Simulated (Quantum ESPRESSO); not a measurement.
# Monolayer T-HfS2, strain -3 %: surface electronic structure, part 2 of 4

Aim: the bands that angle-resolved photoemission would see on monolayer T-HfS2, strain -3 %, and the vacuum level. Spin–orbit coupling is left out of the bands unless a step names it.

Quantum ESPRESSO 7.5; DFT, PBEsol, plane waves, ultrasoft GBRV pseudopotentials, scalar-relativistic.

So far, gap on the k-mesh (eV): step 2 (the crystal that the slab is cut from) 1.15.

### Step 3. Relaxation

System of this step: HfS2. The cell holds 3 atoms: 2 S and 1 Hf. Cell: a = 3.530 Å, b = 3.530 Å, c = 17.859 Å, α = 90.0°, β = 90.0°, γ = 120.0°. It derives from HfS2. How the cell was made: sheets cut from a layered crystal; 1 sheet; biaxial strain (%): -3. Regions: L1, 1 atom (1 S); L2, 1 atom (1 Hf); L3, 1 atom (1 S). Vacuum lies along c.

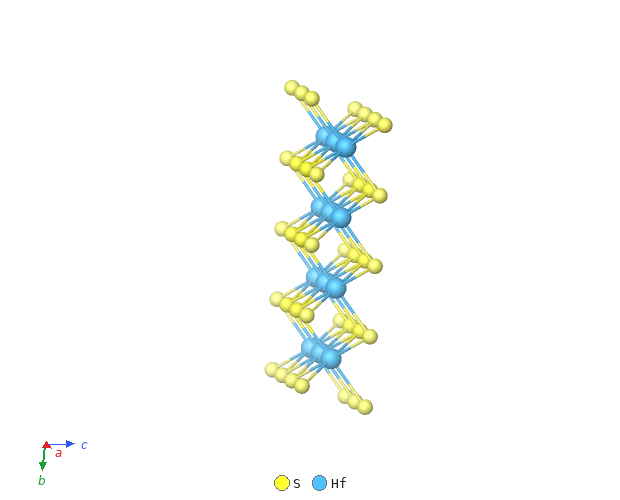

The cell of this step (sulfur yellow, hafnium blue). 2×3×1 cells are drawn. Some periodic images of atoms are drawn too.

Levels and vacuum steps follow bond lengths, so the atoms are relaxed first. A dispersion term is on.

File relax.in:

```
&control
  calculation = 'relax'
  prefix = 'pes'
  outdir = './tmp'
  pseudo_dir = './pp'
  tprnfor = .true.
  nstep = 45
  forc_conv_thr = 0.00117
/
&system
  ibrav = 0
  nat = 3
  ntyp = 2
  ecutwfc = 40.0
  ecutrho = 200.0
  occupations = 'smearing'
  nbnd = 20
  smearing = 'fd'
  degauss = 0.00147
  vdw_corr = 'dft-d3'
  dftd3_version = 4
/
&electrons
  conv_thr = 1.8e-08
  mixing_beta = 0.3
  electron_maxstep = 120
  mixing_mode = 'local-TF'
/
&ions
/
ATOMIC_SPECIES
S 32.0600 s_pbesol_v1.4.uspp.F.UPF
Hf 178.4900 hf_pbesol_v1.uspp.F.UPF
CELL_PARAMETERS angstrom
 3.530474255 0.000000000 0.000000000
 -1.765237127 3.057480392 0.000000000
 0.000000000 0.000000000 17.858806214
ATOMIC_POSITIONS crystal
S 0.333333333 0.666666667 0.580039119
Hf 0.000000000 0.000000000 0.500000000
S 0.666666667 0.333333333 0.419960881
K_POINTS automatic
6 6 1 0 0 0
```

On the command line:

```bash
> OMP_NUM_THREADS=1 mpirun -n 4 pw.x -nk 4 -in relax.in > relax.out
```

The program printed:

```text
[banner, memory and clock lines left out]
Program PWSCF v.7.5 starts

          URL

     Message from routine setup:
     using ibrav=0 with symmetry is DISCOURAGED, use correct ibrav instead

     G-vector sticks info

     bravais-lattice index     =            0
     lattice parameter (alat)  =       6.6716  a.u.
     unit-cell volume          =    1300.9055 (a.u.)^3
     number of atoms/cell      =            3
     number of atomic types    =            2
     number of electrons       =        24.00
     number of Kohn-Sham states=           20
     kinetic-energy cutoff     =      40.0000  Ry
     charge density cutoff     =     200.0000  Ry
     scf convergence threshold =      1.8E-08
     mixing beta               =       0.3000
     number of iterations used =            8  local-TF  mixing
     energy convergence thresh.=      1.0E-04
     force convergence thresh. =      1.2E-03
     Exchange-correlation= SLA  PW   PSX  PSC
                           (   1   4  10   8   0   0   0)
     nstep                     =           45

     celldm(1)=   6.671629  celldm(2)=   0.000000  celldm(3)=   0.000000
     celldm(4)=   0.000000  celldm(5)=   0.000000  celldm(6)=   0.000000

     crystal axes: (cart. coord. in units of alat)
               a(1) = (   1.000000   0.000000   0.000000 )
               a(2) = (  -0.500000   0.866025   0.000000 )
               a(3) = (   0.000000   0.000000   5.058472 )

     reciprocal axes: (cart. coord. in units 2 pi/alat)
               b(1) = (  1.000000  0.577350 -0.000000 )
               b(2) = (  0.000000  1.154701  0.000000 )
               b(3) = (  0.000000 -0.000000  0.197688 )

     PseudoPot. # 1 for S  read from file:
     ./pp/s_pbesol_v1.4.uspp.F.UPF
     Pseudo is Ultrasoft + core correction, Zval =  6.0
     Generated by new atomic code, or converted to UPF format
     Using radial grid of  907 points,  6 beta functions with:
                l(1) =   0
                l(2) =   0
                l(3) =   1
                l(4) =   1
                l(5) =   2
                l(6) =   2
     Q(r) pseudized with  8 coefficients,  rinner =    1.300   1.300   1.300
                                                       1.300   1.300

     PseudoPot. # 2 for Hf read from file:
     ./pp/hf_pbesol_v1.uspp.F.UPF
     Pseudo is Ultrasoft + core correction, Zval = 12.0
     Generated by new atomic code, or converted to UPF format
     Using radial grid of  921 points,  8 beta functions with:
                l(1) =   0
                l(2) =   0
                l(3) =   0
                l(4) =   1
                l(5) =   1
                l(6) =   2
                l(7) =   2
                l(8) =   3
     Q(r) pseudized with  6 coefficients,  rinner =    1.200   1.200   1.200
                                                       1.200   1.200   1.200
                                                       1.200

     atomic species   valence    mass     pseudopotential
     S                 6.00    32.06000     S ( 1.00)
     Hf               12.00   178.49000     Hf( 1.00)

     12 Sym. Ops., with inversion, found

   Cartesian axes

     site n.     atom                  positions (alat units)
         1        S      tau(   1) = (  -0.0000000   0.5773503   2.9341118  )
         2        Hf     tau(   2) = (   0.0000000   0.0000000   2.5292361  )
         3        S      tau(   3) = (   0.5000000   0.2886751   2.1243605  )

     DFT-D3 Dispersion Correction (3-body terms):
       Reference C6 values for interpolation:

         atom   Coordination number   C6
         S          0.000           268.01
         S          0.995           261.99
         S          1.990           251.62
         Hf         0.000          2882.48
         Hf         1.925          1560.77
         Hf         3.884           841.95

       Values used:

         atom   Coordination number  R0_AB[au]  C6      C8
         S          3.252            3.128    251.62  12327.25
         Hf         9.865            4.011    841.95 170130.07
         S          3.252            3.128    251.62  12327.25

         Molecular C6 ( Ry / a.u.^6 ) =      3680.30

     number of k points=     7  Fermi-Dirac smearing, width (Ry)=  0.0015
                       cart. coord. in units 2pi/alat
        k(    1) = (   0.0000000   0.0000000   0.0000000), wk =   0.0555556
        k(    2) = (   0.0000000   0.1924501   0.0000000), wk =   0.3333333
        k(    3) = (   0.0000000   0.3849002   0.0000000), wk =   0.3333333
        k(    4) = (   0.0000000  -0.5773503   0.0000000), wk =   0.1666667
        k(    5) = (   0.1666667   0.2886751   0.0000000), wk =   0.3333333
        k(    6) = (   0.1666667   0.4811252   0.0000000), wk =   0.6666667
        k(    7) = (   0.3333333   0.5773503   0.0000000), wk =   0.1111111

     Dense  grid:    61975 G-vectors     FFT dimensions: (  32,  32, 160)

     Smooth grid:    44529 G-vectors     FFT dimensions: (  27,  27, 135)

     Check: negative core charge=   -0.000015

     Initial potential from superposition of free atoms

     starting charge      21.9999, renormalised to      24.0000

     negative rho (up, down):  1.151E-01 0.000E+00
     Starting wfcs are   21 randomized atomic wfcs

     per-process dynamical memory:    57.0 Mb

     Self-consistent Calculation

     iteration #  1     ecut=    40.00 Ry     beta= 0.30
     Davidson diagonalization with overlap
     ethr =  1.00E-02,  avg # of iterations =  6.9

     negative rho (up, down):  1.082E-01 0.000E+00

     total energy              =    -207.26184477 Ry
     estimated scf accuracy    <       1.01200669 Ry

     iteration #  2     ecut=    40.00 Ry     beta= 0.30
     Davidson diagonalization with overlap
     ethr =  4.22E-03,  avg # of iterations =  1.0

     negative rho (up, down):  8.628E-02 0.000E+00

     total energy              =    -206.75089306 Ry
     estimated scf accuracy    <       0.69286305 Ry

     iteration #  3     ecut=    40.00 Ry     beta= 0.30
     Davidson diagonalization with overlap
     ethr =  2.89E-03,  avg # of iterations =  2.4

     negative rho (up, down):  9.300E-02 0.000E+00

     total energy              =    -206.94485508 Ry
     estimated scf accuracy    <       0.06950039 Ry

     iteration #  4     ecut=    40.00 Ry     beta= 0.30
     Davidson diagonalization with overlap
     ethr =  2.90E-04,  avg # of iterations =  6.1

     negative rho (up, down):  9.512E-02 0.000E+00

     total energy              =    -206.96098021 Ry
     estimated scf accuracy    <       0.01979268 Ry

     iteration #  5     ecut=    40.00 Ry     beta= 0.30
[...]
total energy              =    -206.94638241 Ry
     estimated scf accuracy    <          4.4E-09 Ry

     iteration # 10     ecut=    40.00 Ry     beta= 0.30
     Davidson diagonalization with overlap
     ethr =  1.84E-11,  avg # of iterations =  2.0

[...]
End of self-consistent calculation

[...]
k = 0.0000-0.5774 0.0000 (  5578 PWs)   bands (ev):

[...]
k = 0.1667 0.4811 0.0000 (  5551 PWs)   bands (ev):

[...]
k = 0.3333 0.5774 0.0000 (  5535 PWs)   bands (ev):

[...]
4.4967   6.3606   7.5044   7.8213

     the Fermi energy is    -1.0611 ev

!    total energy              =    -206.94638241 Ry
     estimated scf accuracy    <          5.8E-10 Ry
     smearing contrib. (-TS)   =      -0.00000000 Ry
     internal energy E=F+TS    =    -206.94638241 Ry

     The total energy is F=E-TS. E is the sum of the following terms:
     one-electron contribution =    -653.51764628 Ry
     hartree contribution      =     326.90910478 Ry
     xc contribution           =     -92.08559329 Ry
     ewald contribution        =     211.79031686 Ry
     DFT-D3 Dispersion         =      -0.04256447 Ry

     convergence has been achieved in  10 iterations

     negative rho (up, down):  1.123E-01 0.000E+00

     Forces acting on atoms (cartesian axes, Ry/au):

     atom    1 type  1   force =    -0.00000000   -0.00000000    0.00013659
     atom    2 type  2   force =     0.00000000    0.00000000    0.00000000
     atom    3 type  1   force =     0.00000000    0.00000000   -0.00013659

     Total force =     0.000193     Total SCF correction =     0.000020
     SCF correction compared to forces is large: reduce conv_thr to get better values
     Energy error            =      2.8E-04 Ry
     Gradient error          =      1.4E-04 Ry/Bohr

     number of scf cycles    =   4
     number of bfgs steps    =   3

     energy             old  =    -206.9460994260 Ry
     energy             new  =    -206.9463824098 Ry

     CASE: energy            _new < energy            _old

     new trust radius        =       0.0005015073 bohr
     new conv_thr            =       0.0000000002 Ry

ATOMIC_POSITIONS (crystal)
S                0.3333333330        0.6666666670        0.5823143081
Hf              -0.0000000000       -0.0000000000        0.5000000000
S                0.6666666670        0.3333333330        0.4176856919

     XML data file
     NEW-OLD atomic charge density approx. for the potential

     Check: negative core charge=   -0.000015

     negative rho (up, down):  1.123E-01 0.000E+00

     per-process dynamical memory:    62.1 Mb

     Self-consistent Calculation

     iteration #  1     ecut=    40.00 Ry     beta= 0.30
     Davidson diagonalization with overlap
     ethr =  1.00E-06,  avg # of iterations =  2.0

     Threshold (ethr) on eigenvalues was too large:
     Diagonalizing with lowered threshold

     Davidson diagonalization with overlap
     ethr =  1.73E-10,  avg # of iterations =  5.0

     negative rho (up, down):  1.123E-01 0.000E+00

     total energy              =    -206.94638249 Ry
     estimated scf accuracy    <       0.00000006 Ry

     iteration #  2     ecut=    40.00 Ry     beta= 0.30
     Davidson diagonalization with overlap
     ethr =  2.40E-10,  avg # of iterations =  1.0

     negative rho (up, down):  1.123E-01 0.000E+00

     total energy              =    -206.94638248 Ry
     estimated scf accuracy    <       0.00000003 Ry

     iteration #  3     ecut=    40.00 Ry     beta= 0.30
     Davidson diagonalization with overlap
     ethr =  1.28E-10,  avg # of iterations =  2.0

     negative rho (up, down):  1.123E-01 0.000E+00

     total energy              =    -206.94638248 Ry
     estimated scf accuracy    <          9.5E-10 Ry

     iteration #  4     ecut=    40.00 Ry     beta= 0.30
     Davidson diagonalization with overlap
     ethr =  3.98E-12,  avg # of iterations =  2.4

     negative rho (up, down):  1.123E-01 0.000E+00

     total energy              =    -206.94638248 Ry
     estimated scf accuracy    <          2.6E-10 Ry

     iteration #  5     ecut=    40.00 Ry     beta= 0.30
     Davidson diagonalization with overlap
     ethr =  1.09E-12,  avg # of iterations =  2.0

     negative rho (up, down):  1.123E-01 0.000E+00

     End of self-consistent calculation

          k = 0.0000 0.0000 0.0000 (  5587 PWs)   bands (ev):

[...]
3.8812   4.1260   4.1766   4.1766

          k = 0.0000 0.1925 0.0000 (  5569 PWs)   bands (ev):

[...]
3.9325   4.1183   4.4627   4.9266

          k = 0.0000 0.3849 0.0000 (  5566 PWs)   bands (ev):

[...]
4.5081   5.0788   5.3571   5.9160

          k = 0.0000-0.5774 0.0000 (  5578 PWs)   bands (ev):

   -63.3104 -32.1657 -31.9853 -31.9606 -13.4798 -12.8690  -6.6809  -4.8568
    -4.1881  -4.1020  -3.0505  -2.5954  -0.6220   2.8273   3.0222   4.4790
     4.6887   4.8258   6.1792   6.6603

          k = 0.1667 0.2887 0.0000 (  5551 PWs)   bands (ev):

   -63.3142 -32.0550 -32.0066 -31.9509 -13.7989 -13.2447  -5.2103  -5.2049
    -4.5564  -3.7570  -3.2974  -2.3083   0.7165   0.9576   2.6660   3.4841
     4.1470   4.8289   5.4537   5.9171

          k = 0.1667 0.4811 0.0000 (  5551 PWs)   bands (ev):

   -63.3104 -32.1314 -31.9965 -31.9848 -13.3384 -13.0350  -6.1344  -5.1370
    -4.2058  -3.9662  -3.6960  -2.9937   0.4204   1.9825   2.8801   3.9285
     5.3557   5.6950   6.2088   6.5673

          k = 0.3333 0.5774 0.0000 (  5535 PWs)   bands (ev):

   -63.3092 -32.0840 -32.0840 -31.9789 -13.0695 -13.0695  -5.5319  -5.2865
    -5.2865  -3.6604  -3.6604  -3.5573   1.3374   2.0189   2.0189   4.4963
     4.4963   6.3592   7.5047   7.8208

     the Fermi energy is    -1.0616 ev

!    total energy              =    -206.94638248 Ry
     estimated scf accuracy    <          6.8E-11 Ry
     smearing contrib. (-TS)   =      -0.00000000 Ry
     internal energy E=F+TS    =    -206.94638248 Ry

     The total energy is F=E-TS. E is the sum of the following terms:
     one-electron contribution =    -653.46884348 Ry
     hartree contribution      =     326.88453875 Ry
     xc contribution           =     -92.08523886 Ry
     ewald contribution        =     211.76572399 Ry
     DFT-D3 Dispersion         =      -0.04256288 Ry

     convergence has been achieved in   5 iterations

     negative rho (up, down):  1.123E-01 0.000E+00

     Forces acting on atoms (cartesian axes, Ry/au):

     atom    1 type  1   force =    -0.00000000   -0.00000000    0.00000719
     atom    2 type  2   force =     0.00000000    0.00000000    0.00000000
     atom    3 type  1   force =    -0.00000000   -0.00000000   -0.00000719

     Total force =     0.000010     Total SCF correction =     0.000010
     SCF correction compared to forces is large: reduce conv_thr to get better values
     Energy error            =      7.4E-08 Ry
     Gradient error          =      7.2E-06 Ry/Bohr

     bfgs converged in   5 scf cycles and   4 bfgs steps
     (criteria: energy <  1.0E-04 Ry, force <  1.2E-03 Ry/Bohr)

     End of BFGS Geometry Optimization

     Final energy             =    -206.9463824842 Ry

     File ./tmp/pes.bfgs deleted, as requested
Begin final coordinates

ATOMIC_POSITIONS (crystal)
S                0.3333333330        0.6666666670        0.5823143081
Hf              -0.0000000000       -0.0000000000        0.5000000000
S                0.6666666670        0.3333333330        0.4176856919
End final coordinates

     XML data file, charge density, pseudopotentials, collected wavefunctions

                                        0.00s GPU  (     377 calls)

Note: The following floating-point exceptions are signalling: IEEE_UNDERFLOW_FLAG
Note: The following floating-point exceptions are signalling: IEEE_UNDERFLOW_FLAG
Note: The following floating-point exceptions are signalling: IEEE_UNDERFLOW_FLAG
Note: The following floating-point exceptions are signalling: IEEE_UNDERFLOW_FLAG
```

Wall time 1.7 min (4 MPI ranks of Arm Neoverse N1, shared host).

Relaxation path:

```
step  energy less that of the first step (eV)  largest force (eV/Å)
   1                                   0.0000                0.5453
   2                                  -0.0105                0.3918
   3                                  -0.0181                0.2258
   4                                  -0.0220                0.0035
   5                                  -0.0220                0.0002
```

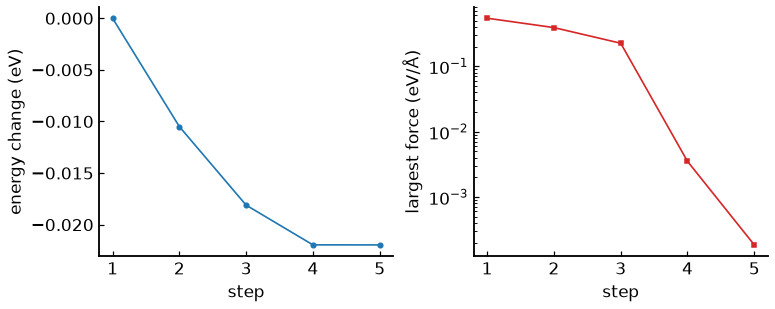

Energy and largest force along the relaxation.

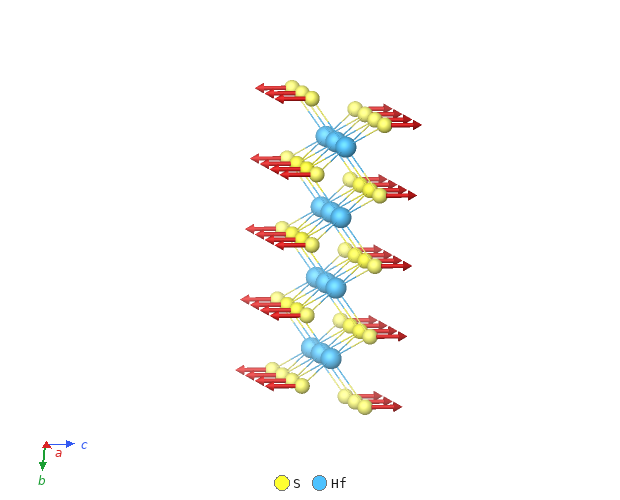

Displacements in the relaxation, exaggerated; the longest in the cell stands for 0.04 Å. 2×3×1 cells are drawn. Some periodic images of atoms are drawn too.

The atoms that moved most (Å):

```
atom     dx     dy      dz  length
  S3  0.000  0.000  -0.041   0.041
  S1  0.000  0.000   0.041   0.041
```

The relaxed structure:

```cif
data_structure
_symmetry_space_group_name_H-M 'P 1'
_symmetry_Int_Tables_number 1
_cell_length_a 3.5305
_cell_length_b 3.5305
_cell_length_c 17.8588
_cell_angle_alpha 90.000
_cell_angle_beta 90.000
_cell_angle_gamma 120.000
_cell_volume 192.77
loop_
_atom_site_label
_atom_site_type_symbol
_atom_site_fract_x
_atom_site_fract_y
_atom_site_fract_z
_atom_site_occupancy
S1 S 0.33333 0.66667 0.58231 1
Hf2 Hf 0.00000 0.00000 0.50000 1
S3 S 0.66667 0.33333 0.41769 1
```

This step gave:

```
free energy       : -2815.6490 eV
Fermi energy      : -1.062 eV
gap on the k-mesh : 0.8953 eV
```

The relaxation ends 7.3 meV an atom lower, with a largest force of 1.8e-4 eV/Å.

[end of part 2 of 4]

[Logs are printed without paths, hosts, clocks, repeated set-up lines and the standing remarks that a program may print on its own settings, such as how far it seeks lower states.]

[Hosts, paths, dates, database ids (printed as entryN), source tags and the programs' standing remarks are cut or masked in the printed files.]

[Maps of the electrostatic potential energy from the unnamed code leave out the sawtooth potential of an applied field or a dipole correction, so their vacuum need not be flat; work functions include it.]
